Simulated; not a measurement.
# Relaxation around Ge on the Ca site in CaF₂

Ge on the Ca site in CaF₂, a crystal with space group Fm3̄m: charge state +2, in a supercell of 81 atoms. The atoms were relaxed with PBEsol.

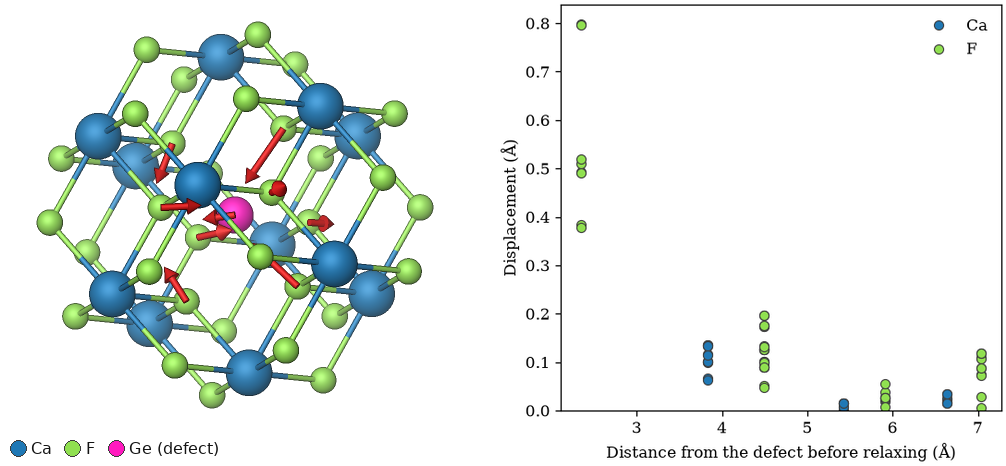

Left: the surroundings of the defect before relaxing, with arrows 2 times as long as the displacements. Right: how far each other atom moves.

The nearest neighbours of the Ge atom are eight F. Some of them move toward it and others away: F from 2.35 Å to 1.80–2.98 Å. Ge itself leaves the site's centre by 0.40 Å. The largest displacement of another atom is 0.80 Å; beyond 5.7 Å, half the shortest distance between a defect and its periodic image, no atom moves by more than 0.12 Å.

Run time: 4.3 min on 4 threads of Arm Neoverse V2, shared host (relaxation of atoms, PBEsol, Ca26GeF54, 81 atoms, charge +2, k-mesh 1×1×1, cutoff 420 eV).
